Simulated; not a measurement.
**Molecular dynamics of GeSi$_{8}$O$_{16}$ (part 1 of 3)**

- system: GeSi$_{8}$O$_{16}$ (defect cell, 25 atoms in the cell)
- method: DFT PBE, scalar-relativistic, plane waves, PAW, PAW set soft_1, no spin polarisation

The structure derives from an entry of the Crystallography Open Database. It belongs to a series of runs on one base structure; here: dynamics from the start. Figures and captions count atoms from 1; the log counts them from 0 in places.

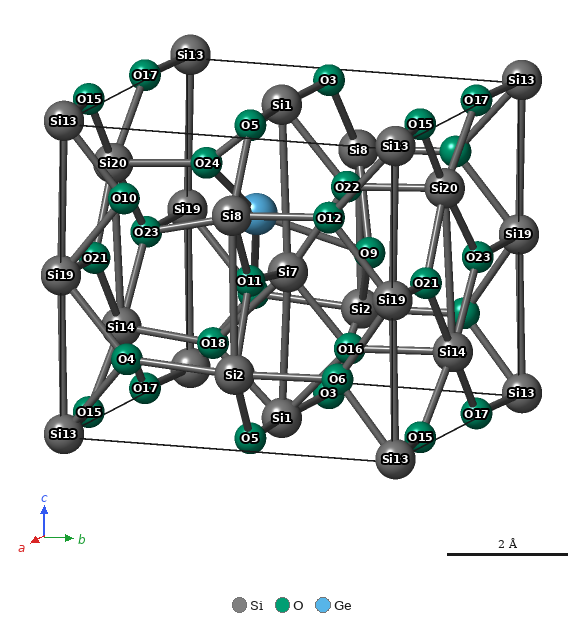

Figure 1. The starting structure (ball-and-stick view of the cell of the calculation, seen slightly off an axis; atoms are numbered from 1 in the order of the input). An atom can appear more than once, as a periodic image.

Input
```yaml
crystal:
  lattice:
    - [-4.1929, -4.1929, 0.0]
    - [4.1929, -4.1929, 0.0]
    - [0.0, 0.0, 5.3408]
  atoms:
    - { symbol: Si, position: [0.51361121, 0.48160488, -0.00221809] }
    - { symbol: Si, position: [0.00385306, 0.52648488, 0.24286946] }
    - { symbol: O, position: [0.20601202, 0.506702, 0.01316393] }
    - { symbol: O, position: [0.00240279, 0.20111684, 0.26518068] }
    - { symbol: O, position: [0.81751618, 0.50285221, -0.00188903] }
    - { symbol: O, position: [-0.03231488, 0.82297626, 0.24383692] }
    - { symbol: Si, position: [0.5421383, 0.51082447, 0.47154013] }
    - { symbol: Si, position: [0.00619475, 0.51939345, 0.75023146] }
    - { symbol: O, position: [0.17520273, 0.61680393, 0.46395241] }
    - { symbol: O, position: [-0.06027251, 0.16789104, 0.76292384] }
    - { symbol: O, position: [0.81572359, 0.49917991, 0.49990565] }
    - { symbol: O, position: [-0.01273036, 0.80469725, 0.76322061] }
    - { symbol: Si, position: [-0.01584495, 0.00415991, 0.00712953] }
    - { symbol: Si, position: [0.49653661, -0.00891758, 0.24581489] }
    - { symbol: O, position: [0.68665099, -0.03469521, 0.01101954] }
    - { symbol: O, position: [0.51498493, 0.68722291, 0.23589204] }
    - { symbol: O, position: [0.29371707, -0.01506432, 0.00570536] }
    - { symbol: O, position: [0.54299597, 0.28526142, 0.22684954] }
    - { symbol: Si, position: [-0.03309979, -0.01153667, 0.50901776] }
    - { symbol: Si, position: [0.50472788, -0.03030482, 0.7683959] }
    - { symbol: O, position: [0.676628, -0.02120661, 0.50224748] }
    - { symbol: O, position: [0.50841868, 0.67600211, 0.7506061] }
    - { symbol: O, position: [0.30023645, -0.00860262, 0.50718273] }
    - { symbol: O, position: [0.5320261, 0.26155495, 0.79827959] }
    - { symbol: Ge, position: [0.26931327, 0.31262981, 0.58322548] }
basis:
  ecutwfc: 420.0
kpoints:
  mp_grid: { grid: [2, 2, 2] }
hamiltonian:
  xc: pbe
  pseudopotentials: { kind: paw, paw: { folder: soft_1 } }
scf:
  occupations: { method: fermi_dirac, width: 0.02 }
  lower_state_search: "off"
md:
  timestep: 1.5
  n_steps: 120
  ensemble: nvt_langevin
  temperature: 1200.0
  initial_velocities: maxwell_boltzmann
  seed: 549144
  friction: 0.01
```

Machine: 1 thread of Arm Neoverse V2, 24 GiB of memory available, shared host.

Launch command:
```bash
dft run input.yaml --threads 1 --pin off --max-ram 3072MiB --backend cpu --events-out ev --progress --plain --runs-dir out
```

The program's output
```
Warning: md: disabling space-group detection — thermal motion breaks the input geometry's symmetry, so no spatial operation reduces the k-mesh or symmetrises the density; time reversal is kept, so that k and −k are solved as one point where they differ and the mesh holds both, and exact exchange and, on two spinor components, a DFT+U term hold to it where the run has them: on two components no moment then forms, and a state that bears one, which a typed moment (crystal.atoms[].spin; refused beside efield: under a hybrid functional) reaches, can lie lower, under hf by electronvolts; crystal.symmetry.detect: false (a key that needs symmetry detection or time reversal refuses this as the deck is read) with time_reversal: false beside it drops time reversal too
Engine: dft, aarch64-unknown-linux-gnu
Pseudopotentials: kind: paw
Pseudopotential: Si, paw, valence charge 4, recommended cutoff 420 eV (normal), [file]
Pseudopotential: O, paw, valence charge 6, recommended cutoff 420 eV (normal), [file]
Pseudopotential: Ge, paw, valence charge 14, recommended cutoff 420 eV (normal), [file]
Functional definition: PBE
  parameter kappa = 0.804
  parameter beta = 0.06672455060314922
  exchange = pbe_x(kappa = kappa, mu = beta*pi^2/3)
  correlation = pbe_c(beta = beta)
Crystal: 25 atoms, lattice volume = 187.787 Å³
Basis set: ecut = 420 eV, 3657 PW (Γ), exchange–correlation on 80×80×72 points (8 copies of the dense FFT grid, shifted against one another)
Bands: 96, of which v1, the nominal top of the filled ones, is band 71 counted from 1 (70 counted from 0)
Symmetry: 1 space group operations
k-points: 8
Non-local potential: Si, projectors of the file, l = 0: 2, l = 1: 2, l = 2: 1
Non-local potential: O, projectors of the file, l = 0: 2, l = 1: 2, l = 2: 1
Non-local potential: Ge, projectors of the file, l = 0: 2, l = 1: 2, l = 2: 3, l = 3: 1
PAW form: soft (Blöchl's): semilocal exchange-correlation on the pseudo side does not see the compensation charge
PAW one-centre angular grid: Si, 110 points (default); XC on 64 Gauss nodes
PAW one-centre angular grid: O, 110 points (default); XC on 64 Gauss nodes
PAW one-centre angular grid: Ge, 590 points (default); XC on 64 Gauss nodes
Initial density: superposition of atomic densities (chi_scale 0.1, normalization cell, long waves kept (reshape's long-wave potential 0.45 eV rms))
Initial wavefunctions: pseudopotential atomic-orbital guess
Functional: x = pbe(κ = 0.804, μ = 0.2195149727645171), c = pbe(β = 0.06672455060314922)
SCF iter   1: F=—  HF=-18478.871750 eV  |F-HF|=—  |Δ(HF+E_count)|=         —  Δρ=1.46e-1  dr2=3.88e1  ethr=3.10e-3  ⟨swp⟩=6.5  Hψ=3497  notcnv=0  defer=79
preconditioner: auto → Resta (q_TF=auto, 2.604 Å⁻¹)  ε∞=3.6  [insulator: Δε(μ)=2.541 eV  Ē_g=20.170 eV  σ=0.020 eV  W_gap=1.00  n_scr=56 (ndim 8)  ℏωp=32.3 eV  f_vac=0.000  D(μ)=0.00/eV (n_scr^D=0)  ε∞_Penn≈3.6]
SCF iter   2: F=—  HF=-18468.820484 eV  |F-HF|=—  |Δ(HF+E_count)|=    1.01e1  Δρ=5.96e-2  dr2=8.09e0  ethr=3.10e-3  ⟨swp⟩=3.1  Hψ=1561  notcnv=0  defer=148
SCF iter   3: F=—  HF=-18466.600567 eV  |F-HF|=—  |Δ(HF+E_count)|=    2.22e0  Δρ=1.66e-2  dr2=6.56e-1  ethr=3.10e-3  ⟨swp⟩=3.1  Hψ=1566  notcnv=0  defer=147
SCF iter   4: F=—  HF=-18466.473833 eV  |F-HF|=—  |Δ(HF+E_count)|=   1.27e-1  Δρ=4.74e-3  dr2=3.60e-2  ethr=4.62e-4  ⟨swp⟩=3.0  Hψ=1554  notcnv=0  defer=149
SCF iter   5: F=—  HF=-18466.454089 eV  |F-HF|=—  |Δ(HF+E_count)|=   1.97e-2  Δρ=1.72e-3  dr2=5.32e-3  ethr=2.54e-5  ⟨swp⟩=2.8  Hψ=1260  notcnv=0  defer=149
SCF iter   6: F=—  HF=-18466.453653 eV  |F-HF|=—  |Δ(HF+E_count)|=   4.37e-4  Δρ=5.15e-4  dr2=3.76e-4  ethr=3.74e-6  ⟨swp⟩=2.5  Hψ=1239  notcnv=0  defer=149
SCF iter   7: F=—  HF=-18466.453638 eV  |F-HF|=—  |Δ(HF+E_count)|=   1.44e-5  Δρ=1.09e-4  dr2=1.89e-5  ethr=2.65e-7  ⟨swp⟩=2.0  Hψ=1184  notcnv=0  defer=149
SCF iter   8: F=—  HF=-18466.453191 eV  |F-HF|=—  |Δ(HF+E_count)|=   4.47e-4  Δρ=3.41e-5  dr2=1.63e-6  ethr=1.33e-8  ⟨swp⟩=2.0  Hψ=1336  notcnv=0  defer=149
SCF iter   9: F=—  HF=-18466.453191 eV  |F-HF|=—  |Δ(HF+E_count)|=   8.75e-8  Δρ=1.06e-5  dr2=1.43e-7  ethr=1.14e-9  ⟨swp⟩=2.0  Hψ=1132  notcnv=0  defer=149
SCF iter  10: F=-18466.453191 eV  HF=-18466.453191 eV  |F-HF|=7.04e-9  |Δ(HF+E_count)|=   7.73e-9  Δρ=3.54e-6  dr2=1.55e-8  ethr=1.76e-11  ⟨swp⟩=5.0  Hψ=2774  notcnv=0
SCF 1 converged in 10 iterations: F = -18466.453191 eV  dr2 = 1.55e-8
  greatest PAW one-centre occupation: 0.999 electrons in one spin orbital (limit 2), on the Ge atom at site 24 (counted from 0), in its partial waves of l = 2
md step     0: t =     0.00 fs  T =  1152.0 K  F+E_penalty+E_count = -18466.45319131 eV  E_kin = 3.722688 eV  (10 SCF iters)
Initial density: handed on by an earlier stage of this run
Initial wavefunctions: those handed on with the density
iter 1 solved again at ethr=2.58e-5 eV; its pass at ethr=3.10e-3 eV (dr2=3.67e-2 eV) is discarded
SCF iter   1: F=—  HF=-18466.348411 eV  |F-HF|=—  |Δ(HF+E_count)|=         —  Δρ=5.28e-3  dr2=3.71e-2  ethr=2.58e-5  ⟨swp⟩=7.0  Hψ=4066  notcnv=0
preconditioner: auto → Resta (q_TF=auto, 2.604 Å⁻¹)  ε∞=3.9  [insulator: Δε(μ)=1.642 eV  Ē_g=19.098 eV  σ=0.020 eV  W_gap=1.00  n_scr=56 (ndim 8)  ℏωp=32.3 eV  f_vac=0.000  D(μ)=0.00/eV (n_scr^D=0)  ε∞_Penn≈3.9]
SCF iter   2: F=—  HF=-18466.338601 eV  |F-HF|=—  |Δ(HF+E_count)|=   9.81e-3  Δρ=2.56e-3  dr2=8.85e-3  ethr=2.58e-5  ⟨swp⟩=4.4  Hψ=1365  notcnv=0  defer=1
SCF iter   3: F=—  HF=-18466.336229 eV  |F-HF|=—  |Δ(HF+E_count)|=   2.37e-3  Δρ=9.41e-4  dr2=1.18e-3  ethr=6.23e-6  ⟨swp⟩=2.9  Hψ=1369  notcnv=0
SCF iter   4: F=—  HF=-18466.336001 eV  |F-HF|=—  |Δ(HF+E_count)|=   2.29e-4  Δρ=2.46e-4  dr2=7.56e-5  ethr=8.34e-7  ⟨swp⟩=2.0  Hψ=1205  notcnv=0
SCF iter   5: F=—  HF=-18466.335594 eV  |F-HF|=—  |Δ(HF+E_count)|=   4.07e-4  Δρ=9.60e-5  dr2=1.34e-5  ethr=5.33e-8  ⟨swp⟩=2.0  Hψ=1231  notcnv=0
SCF iter   6: F=—  HF=-18466.335593 eV  |F-HF|=—  |Δ(HF+E_count)|=   1.22e-6  Δρ=2.33e-5  dr2=7.25e-7  ethr=9.46e-9  ⟨swp⟩=2.0  Hψ=1176  notcnv=0
SCF iter   7: F=—  HF=-18466.335593 eV  |F-HF|=—  |Δ(HF+E_count)|=   2.35e-7  Δρ=1.06e-5  dr2=1.48e-7  ethr=5.11e-10  ⟨swp⟩=2.0  Hψ=1182  notcnv=0
SCF iter   8: F=-18466.335593 eV  HF=-18466.335593 eV  |F-HF|=1.11e-9  |Δ(HF+E_count)|=   1.03e-8  Δρ=2.64e-6  dr2=9.17e-9  ethr=1.76e-11  ⟨swp⟩=3.1  Hψ=3084  notcnv=0
SCF 2 converged in 8 iterations: F = -18466.335593 eV  dr2 = 9.17e-9
md step     1: t =     1.50 fs  T =  1114.9 K  F+E_penalty+E_count = -18466.33559323 eV  E_kin = 3.602927 eV  (8 SCF iters)
[... from here on the SCF iterations and repeated set-up lines of each step are left out, up to the last step ...]
md step     2: t =     3.00 fs  T =  1039.5 K  F+E_penalty+E_count = -18466.01043506 eV  E_kin = 3.359161 eV  (8 SCF iters)
md step     3: t =     4.50 fs  T =   958.3 K  F+E_penalty+E_count = -18465.52884834 eV  E_kin = 3.096886 eV  (8 SCF iters)
md step     4: t =     6.00 fs  T =   857.3 K  F+E_penalty+E_count = -18464.93870834 eV  E_kin = 2.770331 eV  (8 SCF iters)
md step     5: t =     7.50 fs  T =   650.1 K  F+E_penalty+E_count = -18464.34110394 eV  E_kin = 2.100824 eV  (6 SCF iters)
md step     6: t =     9.00 fs  T =   509.7 K  F+E_penalty+E_count = -18463.83591207 eV  E_kin = 1.647000 eV  (7 SCF iters)
md step     7: t =    10.50 fs  T =   425.6 K  F+E_penalty+E_count = -18463.45762715 eV  E_kin = 1.375462 eV  (6 SCF iters)
md step     8: t =    12.00 fs  T =   400.2 K  F+E_penalty+E_count = -18463.24640391 eV  E_kin = 1.293314 eV  (7 SCF iters)
md step     9: t =    13.50 fs  T =   391.7 K  F+E_penalty+E_count = -18463.22693948 eV  E_kin = 1.265728 eV  (6 SCF iters)
md step    10: t =    15.00 fs  T =   408.1 K  F+E_penalty+E_count = -18463.35007464 eV  E_kin = 1.318898 eV  (8 SCF iters)
md step    11: t =    16.50 fs  T =   453.8 K  F+E_penalty+E_count = -18463.55309079 eV  E_kin = 1.466480 eV  (6 SCF iters)
md step    12: t =    18.00 fs  T =   573.6 K  F+E_penalty+E_count = -18463.81482432 eV  E_kin = 1.853473 eV  (6 SCF iters)
md step    13: t =    19.50 fs  T =   678.4 K  F+E_penalty+E_count = -18464.09029543 eV  E_kin = 2.192287 eV  (7 SCF iters)
md step    14: t =    21.00 fs  T =   761.1 K  F+E_penalty+E_count = -18464.33062042 eV  E_kin = 2.459420 eV  (6 SCF iters)
md step    15: t =    22.50 fs  T =   802.5 K  F+E_penalty+E_count = -18464.49442061 eV  E_kin = 2.593265 eV  (6 SCF iters)
md step    16: t =    24.00 fs  T =   923.6 K  F+E_penalty+E_count = -18464.56151078 eV  E_kin = 2.984591 eV  (7 SCF iters)
md step    17: t =    25.50 fs  T =   851.1 K  F+E_penalty+E_count = -18464.52902761 eV  E_kin = 2.750296 eV  (6 SCF iters)
md step    18: t =    27.00 fs  T =   779.7 K  F+E_penalty+E_count = -18464.44117324 eV  E_kin = 2.519589 eV  (7 SCF iters)
md step    19: t =    28.50 fs  T =   735.3 K  F+E_penalty+E_count = -18464.32667732 eV  E_kin = 2.376215 eV  (6 SCF iters)
md step    20: t =    30.00 fs  T =   739.9 K  F+E_penalty+E_count = -18464.20743407 eV  E_kin = 2.391127 eV  (7 SCF iters)
md step    21: t =    31.50 fs  T =   703.6 K  F+E_penalty+E_count = -18464.09793562 eV  E_kin = 2.273563 eV  (6 SCF iters)
md step    22: t =    33.00 fs  T =   725.9 K  F+E_penalty+E_count = -18463.97070308 eV  E_kin = 2.345890 eV  (5 SCF iters)
md step    23: t =    34.50 fs  T =   666.3 K  F+E_penalty+E_count = -18463.81946398 eV  E_kin = 2.153160 eV  (6 SCF iters)
md step    24: t =    36.00 fs  T =   607.0 K  F+E_penalty+E_count = -18463.68005302 eV  E_kin = 1.961489 eV  (6 SCF iters)
md step    25: t =    37.50 fs  T =   579.1 K  F+E_penalty+E_count = -18463.57014037 eV  E_kin = 1.871393 eV  (6 SCF iters)
md step    26: t =    39.00 fs  T =   559.9 K  F+E_penalty+E_count = -18463.49222906 eV  E_kin = 1.809391 eV  (6 SCF iters)
md step    27: t =    40.50 fs  T =   574.9 K  F+E_penalty+E_count = -18463.45336372 eV  E_kin = 1.857722 eV  (6 SCF iters)
md step    28: t =    42.00 fs  T =   585.8 K  F+E_penalty+E_count = -18463.46406935 eV  E_kin = 1.893129 eV  (5 SCF iters)
md step    29: t =    43.50 fs  T =   577.0 K  F+E_penalty+E_count = -18463.52368551 eV  E_kin = 1.864545 eV  (5 SCF iters)
md step    30: t =    45.00 fs  T =   624.3 K  F+E_penalty+E_count = -18463.62796840 eV  E_kin = 2.017408 eV  (7 SCF iters)
md step    31: t =    46.50 fs  T =   702.2 K  F+E_penalty+E_count = -18463.75455060 eV  E_kin = 2.269297 eV  (6 SCF iters)
md step    32: t =    48.00 fs  T =   735.6 K  F+E_penalty+E_count = -18463.90042624 eV  E_kin = 2.377204 eV  (7 SCF iters)
md step    33: t =    49.50 fs  T =   768.2 K  F+E_penalty+E_count = -18464.04922130 eV  E_kin = 2.482438 eV  (6 SCF iters)
md step    34: t =    51.00 fs  T =   739.7 K  F+E_penalty+E_count = -18464.16485895 eV  E_kin = 2.390382 eV  (6 SCF iters)
md step    35: t =    52.50 fs  T =   790.1 K  F+E_penalty+E_count = -18464.26002845 eV  E_kin = 2.553061 eV  (7 SCF iters)
md step    36: t =    54.00 fs  T =   832.4 K  F+E_penalty+E_count = -18464.35137524 eV  E_kin = 2.689802 eV  (6 SCF iters)
md step    37: t =    55.50 fs  T =   854.8 K  F+E_penalty+E_count = -18464.43787349 eV  E_kin = 2.762410 eV  (7 SCF iters)
md step    38: t =    57.00 fs  T =   939.4 K  F+E_penalty+E_count = -18464.49452737 eV  E_kin = 3.035706 eV  (6 SCF iters)
md step    39: t =    58.50 fs  T =   918.6 K  F+E_penalty+E_count = -18464.47585399 eV  E_kin = 2.968564 eV  (7 SCF iters)
md step    40: t =    60.00 fs  T =   929.8 K  F+E_penalty+E_count = -18464.38638039 eV  E_kin = 3.004743 eV  (8 SCF iters)
md step    41: t =    61.50 fs  T =   858.3 K  F+E_penalty+E_count = -18464.26023560 eV  E_kin = 2.773757 eV  (6 SCF iters)
md step    42: t =    63.00 fs  T =   850.3 K  F+E_penalty+E_count = -18464.14034143 eV  E_kin = 2.747662 eV  (7 SCF iters)
md step    43: t =    64.50 fs  T =   865.3 K  F+E_penalty+E_count = -18464.03889074 eV  E_kin = 2.796365 eV  (7 SCF iters)
md step    44: t =    66.00 fs  T =   863.0 K  F+E_penalty+E_count = -18463.97510734 eV  E_kin = 2.788817 eV  (7 SCF iters)
md step    45: t =    67.50 fs  T =   860.2 K  F+E_penalty+E_count = -18463.97421328 eV  E_kin = 2.779707 eV  (7 SCF iters)
md step    46: t =    69.00 fs  T =   834.0 K  F+E_penalty+E_count = -18464.01823599 eV  E_kin = 2.695153 eV  (6 SCF iters)
md step    47: t =    70.50 fs  T =   912.3 K  F+E_penalty+E_count = -18464.10323578 eV  E_kin = 2.948040 eV  (7 SCF iters)
md step    48: t =    72.00 fs  T =   924.6 K  F+E_penalty+E_count = -18464.19083324 eV  E_kin = 2.987789 eV  (7 SCF iters)
md step    49: t =    73.50 fs  T =   934.1 K  F+E_penalty+E_count = -18464.21762823 eV  E_kin = 3.018553 eV  (6 SCF iters)
md step    50: t =    75.00 fs  T =   917.0 K  F+E_penalty+E_count = -18464.17386906 eV  E_kin = 2.963138 eV  (9 SCF iters)
md step    51: t =    76.50 fs  T =   965.1 K  F+E_penalty+E_count = -18464.05679885 eV  E_kin = 3.118660 eV  (6 SCF iters)
md step    52: t =    78.00 fs  T =   904.8 K  F+E_penalty+E_count = -18463.87084057 eV  E_kin = 2.923960 eV  (7 SCF iters)
md step    53: t =    79.50 fs  T =   904.6 K  F+E_penalty+E_count = -18463.67566324 eV  E_kin = 2.923204 eV  (6 SCF iters)
md step    54: t =    81.00 fs  T =   796.6 K  F+E_penalty+E_count = -18463.49308961 eV  E_kin = 2.574153 eV  (7 SCF iters)
md step    55: t =    82.50 fs  T =   699.7 K  F+E_penalty+E_count = -18463.30572882 eV  E_kin = 2.261128 eV  (6 SCF iters)
md step    56: t =    84.00 fs  T =   643.2 K  F+E_penalty+E_count = -18463.14063742 eV  E_kin = 2.078639 eV  (7 SCF iters)
md step    57: t =    85.50 fs  T =   640.2 K  F+E_penalty+E_count = -18463.02131264 eV  E_kin = 2.068812 eV  (6 SCF iters)
md step    58: t =    87.00 fs  T =   612.8 K  F+E_penalty+E_count = -18462.96174287 eV  E_kin = 1.980265 eV  (6 SCF iters)
md step    59: t =    88.50 fs  T =   631.0 K  F+E_penalty+E_count = -18462.97848762 eV  E_kin = 2.039021 eV  (7 SCF iters)
md step    60: t =    90.00 fs  T =   674.8 K  F+E_penalty+E_count = -18463.08906482 eV  E_kin = 2.180649 eV  (8 SCF iters)
md step    61: t =    91.50 fs  T =   705.0 K  F+E_penalty+E_count = -18463.30326021 eV  E_kin = 2.278148 eV  (7 SCF iters)
md step    62: t =    93.00 fs  T =   792.5 K  F+E_penalty+E_count = -18463.54524273 eV  E_kin = 2.561074 eV  (6 SCF iters)
md step    63: t =    94.50 fs  T =   909.4 K  F+E_penalty+E_count = -18463.76640449 eV  E_kin = 2.938618 eV  (6 SCF iters)
md step    64: t =    96.00 fs  T =   899.4 K  F+E_penalty+E_count = -18463.94443256 eV  E_kin = 2.906259 eV  (7 SCF iters)
md step    65: t =    97.50 fs  T =   965.7 K  F+E_penalty+E_count = -18464.07545372 eV  E_kin = 3.120776 eV  (6 SCF iters)
md step    66: t =    99.00 fs  T =   982.9 K  F+E_penalty+E_count = -18464.17270989 eV  E_kin = 3.176188 eV  (6 SCF iters)
md step    67: t =   100.50 fs  T =  1016.4 K  F+E_penalty+E_count = -18464.23383417 eV  E_kin = 3.284657 eV  (7 SCF iters)
md step    68: t =   102.00 fs  T =   961.2 K  F+E_penalty+E_count = -18464.25715458 eV  E_kin = 3.106132 eV  (6 SCF iters)
md step    69: t =   103.50 fs  T =   967.2 K  F+E_penalty+E_count = -18464.26317137 eV  E_kin = 3.125433 eV  (7 SCF iters)
md step    70: t =   105.00 fs  T =   986.8 K  F+E_penalty+E_count = -18464.26980112 eV  E_kin = 3.188987 eV  (8 SCF iters)
md step    71: t =   106.50 fs  T =   961.7 K  F+E_penalty+E_count = -18464.26932870 eV  E_kin = 3.107786 eV  (6 SCF iters)
md step    72: t =   108.00 fs  T =   939.5 K  F+E_penalty+E_count = -18464.22988922 eV  E_kin = 3.035935 eV  (6 SCF iters)
md step    73: t =   109.50 fs  T =   913.2 K  F+E_penalty+E_count = -18464.15415786 eV  E_kin = 2.950964 eV  (7 SCF iters)
md step    74: t =   111.00 fs  T =   916.3 K  F+E_penalty+E_count = -18464.06324829 eV  E_kin = 2.960907 eV  (7 SCF iters)
md step    75: t =   112.50 fs  T =   952.1 K  F+E_penalty+E_count = -18463.94488251 eV  E_kin = 3.076612 eV  (6 SCF iters)
md step    76: t =   114.00 fs  T =   933.8 K  F+E_penalty+E_count = -18463.77683336 eV  E_kin = 3.017677 eV  (6 SCF iters)
md step    77: t =   115.50 fs  T =   910.8 K  F+E_penalty+E_count = -18463.58331250 eV  E_kin = 2.943403 eV  (7 SCF iters)
md step    78: t =   117.00 fs  T =   881.8 K  F+E_penalty+E_count = -18463.44873871 eV  E_kin = 2.849432 eV  (7 SCF iters)
md step    79: t =   118.50 fs  T =   881.9 K  F+E_penalty+E_count = -18463.39803562 eV  E_kin = 2.849905 eV  (7 SCF iters)
md step    80: t =   120.00 fs  T =   912.9 K  F+E_penalty+E_count = -18463.40218672 eV  E_kin = 2.950157 eV  (8 SCF iters)
md step    81: t =   121.50 fs  T =   921.7 K  F+E_penalty+E_count = -18463.48163323 eV  E_kin = 2.978335 eV  (6 SCF iters)
md step    82: t =   123.00 fs  T =   948.0 K  F+E_penalty+E_count = -18463.63043530 eV  E_kin = 3.063429 eV  (6 SCF iters)
automatic band count: iteration 1 solves 82 bands in place of 96: the levels show a gap, and the empty bands left out lie too high to hold charge; the band table lists the bands solved (type scf.n_extra_bands for more)
preconditioner: auto → Resta (q_TF=auto, 2.604 Å⁻¹)  ε∞=4.6  [insulator: Δε
[...]
preconditioner: auto → Resta (q_TF=auto, 2.604 Å⁻¹)  ε∞=3.9  [insulator: Δε(μ)=1.480 eV  Ē_g=18.866 eV  σ=0.020 eV  W_gap=1.00  n_scr=56 (ndim 8)  ℏωp=32.3 eV  f_vac=0.000  D(μ)=0.00/eV (n_scr^D=0)  ε∞_Penn≈3.9]
SCF iter   2: F=—  HF=-18462.305131 eV  |F-HF|=—  |Δ(HF+E_count)|=   8.69e-3  Δρ=2.46e-3  dr2=8.49e-3  ethr=2.22e-5  ⟨swp⟩=2.6  Hψ=1219  notcnv=0  defer=56
SCF iter   3: F=—  HF=-18462.302649 eV  |F-HF|=—  |Δ(HF+E_count)|=   2.48e-3  Δρ=3.27e-4  dr2=1.60e-4  ethr=5.98e-6  ⟨swp⟩=2.2  Hψ=1287  notcnv=0  defer=56
SCF iter   4: F=—  HF=-18462.302629 eV  |F-HF|=—  |Δ(HF+E_count)|=   2.00e-5  Δρ=7.43e-5  dr2=1.13e-5  ethr=1.13e-7  ⟨swp⟩=2.2  Hψ=1199  notcnv=0  defer=56
SCF iter   5: F=—  HF=-18462.302727 eV  |F-HF|=—  |Δ(HF+E_count)|=   9.84e-5  Δρ=2.41e-5  dr2=8.63e-7  ethr=7.97e-9  ⟨swp⟩=2.0  Hψ=1274  notcnv=0  defer=56
SCF iter   6: F=—  HF=-18462.302727 eV  |F-HF|=—  |Δ(HF+E_count)|=   4.17e-8  Δρ=6.60e-6  dr2=5.31e-8  ethr=6.08e-10  ⟨swp⟩=2.0  Hψ=1275  notcnv=0  defer=56
SCF iter   7: F=-18462.302727 eV  HF=-18462.302727 eV  |F-HF|=1.87e-8  |Δ(HF+E_count)|=   1.60e-8  Δρ=2.12e-6  dr2=5.79e-9  ethr=1.76e-11  ⟨swp⟩=4.9  Hψ=2554  notcnv=0
SCF 121 converged in 7 iterations: F = -18462.302727 eV  dr2 = 5.79e-9
md step   120: t =   180.00 fs  T =   857.4 K  F+E_penalty+E_count = -18462.30272744 eV  E_kin = 2.770831 eV  (7 SCF iters)
```

The PBE dynamics run behind this (25 atoms in its input) needed 11 min on one thread of Arm Neoverse V2. The machine was shared with other jobs. The program was a development build.
